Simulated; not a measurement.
# BSiH4+ (triplet): correlated methods under varied settings

Aim: run BSiH4+ (triplet) at one geometry under a spread of methods, basis sets, frozen cores, active spaces and options, and see what each costs and gives.

Method: the settings change from run to run; program: unnamed code, Gaussian basis.

## 1. The geometry

The geometry is a PBE0/def2-TZVP stationary point (not a proven minimum) of the parent state, kept for this charge and spin.

6 atoms, charge 1, spin multiplicity 3.

Atoms are counted from 1 here; the program's logs count them from 0.

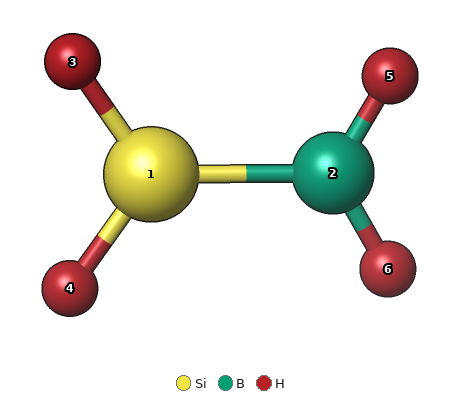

The structure; silicon yellow, boron teal, hydrogen red; atoms are numbered from 1 in the order of the file.

Coordinates:

```xyz
6
BH4Si
Si    0.0000    0.0000    0.5624
B     0.0000    0.0000   -1.3599
H     0.0000    1.2187    1.4093
H     0.0000   -1.2187    1.4093
H     0.0000    1.0370   -1.9521
H     0.0000   -1.0370   -1.9521
```

## 2. BCCD on ROHF/6-31G*

in.yaml

```yaml
crystal:
  periodic: [false, false, false]
  atoms:
    - {symbol: Si, position_ang: [0.000000, 0.000000, 0.562441]}
    - {symbol: B, position_ang: [0.000000, 0.000000, -1.359948]}
    - {symbol: H, position_ang: [0.000000, 1.218724, 1.409347]}
    - {symbol: H, position_ang: [0.000000, -1.218724, 1.409347]}
    - {symbol: H, position_ang: [0.000000, 1.037036, -1.952056]}
    - {symbol: H, position_ang: [0.000000, -1.037036, -1.952056]}
basis:
  gaussian: {orbitals: "6-31G*"}
total_charge: 1
magnetization: {spin_polarized: false, initial_magnetization: 2}
correlation: {method: bccd, electrons: outside_noble_gas}
```

The run is started by

```
$ dft run in.yaml --threads 1 --pin off --events-out ev --progress --plain --max-ram 2393MiB
```

The program printed (excerpt; [...] marks lines left out):

```text
Functional definition: HF
  name "HF"
  cite "Fock, Z. Phys. 61, 126 (1930) doi:10.1007/BF01340294"
  parent pbe
[...]
434 factors; integrals over basis functions are off by at most 8.1e-4 eV
[...]
mean field -8584.37817813 eV, -315.4700793457 hartree, gradient 4.0e-6 eV, S^2 2.000000; 2 other end points of the search recorded, 0 dependent functions left out
[...]
determinant -8584.37817813 eV, -315.4700793457 hartree, with singles and doubles -8588.94692012 eV, -315.6379775171 hartree
determinant -8583.13545410 eV, -315.4244100801 hartree, with singles and doubles -8587.97649265 eV, -315.6023149655 hartree
determinant -8582.32305231 eV, -315.3945548648 hartree, with singles and doubles -8587.84945628 eV, -315.5976464650 hartree
6 core orbitals not correlated: weight in the atoms' cores, before any rotation towards them, 1.000 or more for the frozen orbitals, at most 0.000 for the correlated occupied ones
reference -8584.37817813 eV, -315.4700793457 hartree; 6, 4 occupied and 30, 32 virtual orbitals, 434 factors
second order -3.50702644 eV of doubles, -0.03634792 eV of singles
cycle   1  -4.56410794 eV  change    4.6e-3 eV  update   1.0e-2
[...]
cycle  10  -4.55732843 eV  change    2.6e-6 eV  update   2.7e-6
Total energy: -8588.93550656 eV, -315.6375580764 hartree
```

Run time: 2 s. Hardware: 1 thread of AMD EPYC 7R43, shared host.

From the report: correlation -4.5573 eV; largest double amplitude 0.07.

## 3. MP2 on ROHF/def2-mTZVP

Edit in.yaml of step 2 so:

```diff
@@ -10,5 +10,5 @@
 basis:
-  gaussian: {orbitals: "6-31G*"}
+  gaussian: {orbitals: def2-mTZVP}
 total_charge: 1
 magnetization: {spin_polarized: false, initial_magnetization: 2}
-correlation: {method: bccd, electrons: outside_noble_gas}
+correlation: {method: mp2, electrons: valence}
```

Same command.

The program printed (excerpt; [...] marks lines left out):

```text
Functional definition: HF
  name "HF"
  cite "Fock, Z. Phys. 61, 126 (1930) doi:10.1007/BF01340294"
  parent pbe
[...]
502 factors; integrals over basis functions are off by at most 1.3e-3 eV
[...]
mean field -8584.89504566 eV, -315.4890738773 hartree, gradient 4.5e-6 eV, S^2 2.000000; 5 other end points of the search recorded, 0 dependent functions left out
[...]
6 core orbitals not correlated: weight in the atoms' cores, before any rotation towards them, 1.000 or more for the frozen orbitals, at most 0.000 for the correlated occupied ones
reference -8584.89504566 eV, -315.4890738773 hartree; 6, 4 occupied and 41, 43 virtual orbitals, 502 factors
second order -3.54411030 eV of doubles, -0.03578116 eV of singles
Total energy: -8588.47493713 eV, -315.6206324622 hartree
```

Wall time 1.2 s (1 thread of AMD EPYC 7R43, shared host).

## 4. MP2 on ROHF/cc-pVDZ

Edit in.yaml of step 3 so:

```diff
@@ -10,5 +10,5 @@
 basis:
-  gaussian: {orbitals: def2-mTZVP}
+  gaussian: {orbitals: cc-pVDZ, point_charges: [{charge: -1.00, position_ang: [2.655, 0.942, 0.278]}]}
 total_charge: 1
 magnetization: {spin_polarized: false, initial_magnetization: 2}
-correlation: {method: mp2, electrons: valence}
+correlation: {method: mp2, electrons: outside_noble_gas}
```

Launched as before.

The program printed:

```text
Functional definition: HF
  name "HF"
  cite "Fock, Z. Phys. 61, 126 (1930) doi:10.1007/BF01340294"
  parent pbe
  exchange = exact_x
  correlation = 0
486 factors; integrals over basis functions are off by at most 1.2e-3 eV
mean field evaluation 1: about -8588.4861 eV, gradient 1.4e1 eV
mean field evaluation 2: about -8588.5489 eV, gradient 1.4e1 eV
mean field evaluation 4: about -8590.0139 eV, gradient 1.9e0 eV
mean field evaluation 8: about -8590.0863 eV, gradient 1.9e-1 eV
mean field evaluation 16: about -8585.8078 eV, gradient 1.9e1 eV
mean field -8590.08757170 eV, -315.6798956896 hartree, gradient 1.5e-6 eV, S^2 2.000000; 1 other end points of the search recorded, 0 dependent functions left out
mean field evaluation 32: about -8590.1438 eV, gradient 2.0e-4 eV
6 core orbitals not correlated: weight in the atoms' cores, before any rotation towards them, 1.000 or more for the frozen orbitals, at most 0.000 for the correlated occupied ones
reference -8590.08757170 eV, -315.6798956896 hartree; 6, 4 occupied and 40, 42 virtual orbitals, 486 factors
second order -4.08740977 eV of doubles, -0.03552661 eV of singles
Total energy: -8594.21050808 eV, -315.8314108069 hartree
```

Run time: 0.63 s. Hardware: 1 thread of AMD EPYC 7R43, shared host.

## 5. CCSD on UHF/def2-mTZVP

Edit in.yaml of step 4 so:

```diff
@@ -10,5 +10,6 @@
 basis:
-  gaussian: {orbitals: cc-pVDZ, point_charges: [{charge: -1.00, position_ang: [2.655, 0.942, 0.278]}]}
+  gaussian: {orbitals: def2-mTZVP}
 total_charge: 1
-magnetization: {spin_polarized: false, initial_magnetization: 2}
-correlation: {method: mp2, electrons: outside_noble_gas}
+magnetization: {spin_polarized: true, initial_magnetization: 2}
+correlation: {method: ccsd, electrons: all}
+scf: {lower_state_search: off}
```

Same command.

The program printed (excerpt; [...] marks lines left out):

```text
Functional definition: HF
  name "HF"
  cite "Fock, Z. Phys. 61, 126 (1930) doi:10.1007/BF01340294"
  parent pbe
[...]
502 factors; integrals over basis functions are off by at most 1.3e-3 eV
[...]
mean field -8584.95052700 eV, -315.4911127789 hartree, gradient 1.4e-6 eV, S^2 2.004886; 0 other end points of the search recorded, 0 dependent functions left out
reference -8584.95052700 eV, -315.4911127789 hartree; 12, 10 occupied and 41, 43 virtual orbitals, 502 factors
second order -4.88254339 eV of doubles, -0.00000000 eV of singles
cycle   1  -5.56292811 eV  change   -6.8e-1 eV  update   7.5e-2
[...]
cycle  11  -5.92919178 eV  change    2.6e-6 eV  update   1.2e-5
Total energy: -8590.87971879 eV, -315.7090065580 hartree
Checks for a lower state left out: stability, starts, cluster_reference, orbital_swaps, neighbouring_geometries, increment
```

It took 1.8 s on 1 thread of AMD EPYC 7R43, shared host.

From the report: ⟨S²⟩ of the determinant 2.005 (pure triplet: 2.00); correlation -5.9292 eV; T1 0.016; largest double amplitude 0.07.

## 6. NEVPT4(SD)(2,3)/6-31G

Edit in.yaml of step 5 so:

```diff
@@ -10,6 +10,6 @@
 basis:
-  gaussian: {orbitals: def2-mTZVP}
+  gaussian: {orbitals: 6-31G, point_charges: [{charge: 0.50, position_ang: [3.272, 0.554, 0.138]}]}
 total_charge: 1
-magnetization: {spin_polarized: true, initial_magnetization: 2}
-correlation: {method: ccsd, electrons: all}
-scf: {lower_state_search: off}
+magnetization: {spin_polarized: false, initial_magnetization: 2}
+correlation: {method: fic_nevpt4_sd, electrons: outside_noble_gas, active_space: {window: {electrons: 2, orbitals: 3}}}
+scf: {lower_state_search: full}
```

The command is unchanged.

The program printed (excerpt; [...] marks lines left out):

```text
Functional definition: HF
  name "HF"
  cite "Fock, Z. Phys. 61, 126 (1930) doi:10.1007/BF01340294"
  parent pbe
[...]
394 factors; integrals over basis functions are off by at most 2.5e-4 eV
[...]
mean field -8580.94082307 eV, -315.3437588774 hartree, gradient 4.1e-6 eV, S^2 2.000000; 8 other end points of the search recorded, 0 dependent functions left out
reference -8580.94082307 eV, -315.3437588774 hartree; 12, 10 occupied and 18, 20 virtual orbitals, 394 factors
state -8580.94082307 eV, -315.3437588774 hartree
state -8580.94082307 eV, -315.3437588774 hartree; corrected -8584.28125547 eV, -315.4665175035 hartree
WARN: 1 active orbitals are nearly empty or full. The corrections depend on them more than the energy does, and are more stable in an active space without them
Total energy: -8584.28125547 eV, -315.4665175035 hartree
```

Wall time 0.84 s (1 thread of AMD EPYC 7R43, shared host).

From the report: 9 determinants; active occupations 1.00, 1.00, 0.00. The report marks this result as in doubt.

## 7. MP2 on ROHF/6-31G

Edit in.yaml of step 6 so:

```diff
@@ -10,6 +10,6 @@
 basis:
-  gaussian: {orbitals: 6-31G, point_charges: [{charge: 0.50, position_ang: [3.272, 0.554, 0.138]}]}
+  gaussian: {orbitals: 6-31G}
 total_charge: 1
 magnetization: {spin_polarized: false, initial_magnetization: 2}
-correlation: {method: fic_nevpt4_sd, electrons: outside_noble_gas, active_space: {window: {electrons: 2, orbitals: 3}}}
-scf: {lower_state_search: full}
+correlation: {method: mp2, electrons: valence}
+scf: {lower_state_search: light}
```

The command is unchanged.

The program printed (excerpt; [...] marks lines left out):

```text
Functional definition: HF
  name "HF"
  cite "Fock, Z. Phys. 61, 126 (1930) doi:10.1007/BF01340294"
  parent pbe
[...]
394 factors; integrals over basis functions are off by at most 2.5e-4 eV
[...]
mean field -8582.92143478 eV, -315.4165450149 hartree, gradient 4.5e-6 eV, S^2 2.000000; 5 other end points of the search recorded, 0 dependent functions left out
[...]
6 core orbitals not correlated: weight in the atoms' cores, before any rotation towards them, 1.000 or more for the frozen orbitals, at most 0.000 for the correlated occupied ones
reference -8582.92143478 eV, -315.4165450149 hartree; 6, 4 occupied and 18, 20 virtual orbitals, 394 factors
second order -2.48512878 eV of doubles, -0.02241642 eV of singles
Total energy: -8585.42897997 eV, -315.5086956013 hartree
```

It took 0.63 s on 1 thread of AMD EPYC 7R43, shared host.

## 8. BCCD on UHF/cc-pVDZ

Edit in.yaml of step 7 so:

```diff
@@ -10,6 +10,6 @@
 basis:
-  gaussian: {orbitals: 6-31G}
+  gaussian: {orbitals: cc-pVDZ}
 total_charge: 1
-magnetization: {spin_polarized: false, initial_magnetization: 2}
-correlation: {method: mp2, electrons: valence}
-scf: {lower_state_search: light}
+magnetization: {spin_polarized: true, initial_magnetization: 2}
+correlation: {method: bccd, electrons: outside_noble_gas}
+accuracy: high
```

Same command.

The program printed (excerpt; [...] marks lines left out):

```text
Functional definition: HF
  name "HF"
  cite "Fock, Z. Phys. 61, 126 (1930) doi:10.1007/BF01340294"
  parent pbe
[...]
1172 factors; integrals over basis functions are off by at most 3.9e-9 eV
[...]
mean field -8585.02506093 eV, -315.4938518501 hartree, gradient 3.0e-8 eV, S^2 2.005959; 6 other end points of the search recorded, 0 dependent functions left out
determinant -8585.02506093 eV, -315.4938518501 hartree, with singles and doubles -8590.27726844 eV, -315.6868669161 hartree
determinant -8583.94087318 eV, -315.4540086853 hartree, with singles and doubles -8589.27587156 eV, -315.6500662595 hartree
determinant -8583.55142162 eV, -315.4396966043 hartree, with singles and doubles -8588.96558441 eV, -315.6386634171 hartree
determinant -8583.18720666 eV, -315.4263119515 hartree, with singles and doubles -8589.13724433 eV, -315.6449718030 hartree
6 core orbitals not correlated: weight in the atoms' cores, before any rotation towards them, 1.000 or more for the frozen orbitals, at most 0.000 for the correlated occupied ones
reference -8585.02506093 eV, -315.4938518501 hartree; 6, 4 occupied and 40, 42 virtual orbitals, 1172 factors
second order -4.09924594 eV of doubles, -0.00000000 eV of singles
cycle   1  -5.24688871 eV  change    5.3e-3 eV  update   7.2e-3
[...]
cycle  21  -5.24370434 eV  change  -4.9e-11 eV  update  5.5e-10
Total energy: -8590.26876527 eV, -315.6865544302 hartree
```

It took 8 s on 1 thread of AMD EPYC 7R43, shared host; peak memory 0.3 GiB.

From the report: ⟨S²⟩ of the determinant 2.006 (pure triplet: 2.00); correlation -5.2437 eV; largest double amplitude 0.06.

## 9. CCSD(T)/6-31G

Edit in.yaml of step 8 so:

```diff
@@ -10,6 +10,7 @@
 basis:
-  gaussian: {orbitals: cc-pVDZ}
+  gaussian: {orbitals: 6-31G, fitting: {mean_field: def2-universal-jkfit}}
 total_charge: 1
-magnetization: {spin_polarized: true, initial_magnetization: 2}
-correlation: {method: bccd, electrons: outside_noble_gas}
-accuracy: high
+magnetization: {spin_polarized: false, initial_magnetization: 2}
+hamiltonian: {xc: {name: B3LYP}}
+correlation: {method: ccsd_t, electrons: all, diis_vectors: 1}
+scf: {lower_state_search: full}
```

Same command.

The program printed (excerpt; [...] marks lines left out):

```text
Functional definition: B3LYP
  name "B3LYP"
  cite "Stephens, Devlin, Chabalowski & Frisch, J. Phys. Chem. 98, 11623 (1994) doi:10.1021/j100096a001"
  cite "Becke, Phys. Rev. A 38, 3098 (1988) doi:10.1103/PhysRevA.38.3098"
  cite "Lee, Yang & Parr, Phys. Rev. B 37, 785 (1988) doi:10.1103/PhysRevB.37.785"
  cite "Vosko, Wilk & Nusair, Can. J. Phys. 58, 1200 (1980) doi:10.1139/p80-159"
[...]
275 factors; integrals over basis functions are off by at most 8.1e-2 eV
[...]
mean field -8605.17805425 eV, -316.2344606944 hartree, gradient 7.8e-6 eV, S^2 2.000000; 12 other end points of the search recorded, 0 dependent functions left out
[...]
reference -8582.56246926 eV, -315.4033532755 hartree; 12, 10 occupied and 18, 20 virtual orbitals, 275 factors
second order -2.84893002 eV of doubles, -0.28197252 eV of singles
cycle   1  -3.62498634 eV  change   -5.0e-1 eV  update   6.4e-2
[...]
cycle  10  -3.89524135 eV  change   -7.1e-6 eV  update   1.4e-5
perturbative correction -0.09346216 eV, -0.0034346710 hartree
Total energy: -8586.55117277 eV, -315.5499354260 hartree
```

Wall time 5 s (1 thread of AMD EPYC 7R43, shared host).

From the report: correlation -3.9887 eV; T1 0.015; largest double amplitude 0.07. The orbitals are Kohn-Sham ones, so correlation energy and T1 don't compare with those on Hartree-Fock orbitals.

## 10. MRCISD+Q(relaxed)(2,6)/6-31G

Edit in.yaml of step 9 so:

```diff
@@ -10,7 +10,5 @@
 basis:
-  gaussian: {orbitals: 6-31G, fitting: {mean_field: def2-universal-jkfit}}
+  gaussian: {orbitals: 6-31G}
 total_charge: 1
 magnetization: {spin_polarized: false, initial_magnetization: 2}
-hamiltonian: {xc: {name: B3LYP}}
-correlation: {method: ccsd_t, electrons: all, diis_vectors: 1}
-scf: {lower_state_search: full}
+correlation: {method: fic_mrcisd_q_relaxed, electrons: outside_noble_gas, active_space: {window: {electrons: 2, orbitals: 6}}}
```

Launched as before.

The program printed (excerpt; [...] marks lines left out):

```text
Functional definition: HF
  name "HF"
  cite "Fock, Z. Phys. 61, 126 (1930) doi:10.1007/BF01340294"
  parent pbe
[...]
394 factors; integrals over basis functions are off by at most 2.5e-4 eV
[...]
mean field -8582.92143478 eV, -315.4165450149 hartree, gradient 4.5e-6 eV, S^2 2.000000; 5 other end points of the search recorded, 0 dependent functions left out
reference -8582.92143478 eV, -315.4165450149 hartree; 12, 10 occupied and 18, 20 virtual orbitals, 394 factors
state -8583.07184951 eV, -315.4220726544 hartree
contracted CI cycle   1: correlation 0.00000000 eV, 0.0000000000 hartree, residual 1.19e1 eV
contracted CI cycle   2: correlation -2.93543823 eV, -0.1078753652 hartree, residual 2.36e0 eV
contracted CI cycle   3: correlation -3.07731361 eV, -0.1130891892 hartree, residual 8.69e-1 eV
contracted CI cycle   4: correlation -3.09615011 eV, -0.1137814179 hartree, residual 3.37e-1 eV
contracted CI cycle   5: correlation -3.09953003 eV, -0.1139056276 hartree, residual 1.36e-1 eV
contracted CI cycle   6: correlation -3.10011472 eV, -0.1139271147 hartree, residual 5.02e-2 eV
contracted CI cycle   7: correlation -3.10018292 eV, -0.1139296208 hartree, residual 1.54e-2 eV
contracted CI cycle   8: correlation -3.10018900 eV, -0.1139298445 hartree, residual 5.07e-3 eV
contracted CI cycle   9: correlation -3.10018965 eV, -0.1139298683 hartree, residual 1.80e-3 eV
contracted CI cycle  10: correlation -3.10018975 eV, -0.1139298719 hartree, residual 8.13e-4 eV
state -8583.07184951 eV, -315.4220726544 hartree; corrected -8586.43943426 eV, -315.5458291113 hartree
Total energy: -8586.43943426 eV, -315.5458291113 hartree
```

Run time: 2.4 s. Hardware: 1 thread of AMD EPYC 7R43, shared host.

From the report: 18 determinants; active occupations 0.99, 0.99, 0.01, 0.01, 0.00, 0.00.

## 11. The runs in one table

Where basis and cores are those of an earlier UCCSDT(Q)/cc-pVDZ run (-8590.4652 eV), and the state is the same kind, the miss against it is given. † marks a result that the program doubts.

```tsv
level	correlated	functions	energy (eV)	from UCCSDT(Q) (meV)	time
BCCD on ROHF/6-31G*	outside noble gas	42	-8588.9355		2 s
MP2 on ROHF/def2-mTZVP	valence	53	-8588.4749		1.2 s
MP2 on ROHF/cc-pVDZ (beside a point charge)	outside noble gas	52	-8594.2105		0.63 s
CCSD on UHF/def2-mTZVP	all	53	-8590.8797		1.8 s
NEVPT4(SD)(2,3)/6-31G (beside a point charge) †	outside noble gas	30	-8584.2813		0.84 s
MP2 on ROHF/6-31G	valence	30	-8585.4290		0.63 s
BCCD on UHF/cc-pVDZ	outside noble gas	52	-8590.2688	196.5	8 s
CCSD(T)/6-31G (on B3LYP orbitals)	all	30	-8586.5512		5 s
MRCISD+Q(relaxed)(2,6)/6-31G	outside noble gas	30	-8586.4394		2.4 s
```

## 12. Summary of results

| quantity | value |
| --- | --- |
| runs | 9 |
| quickest | MP2 on ROHF/cc-pVDZ (beside a point charge), 0.63 s |
| slowest | BCCD on UHF/cc-pVDZ, 8 s |

What this shows: Total energies in different bases, with other cores or another treatment of relativity can't be set against each other. BCCD on UHF/cc-pVDZ took 13 times as long as MP2 on ROHF/cc-pVDZ (beside a point charge); the jobs differ in more than the method.
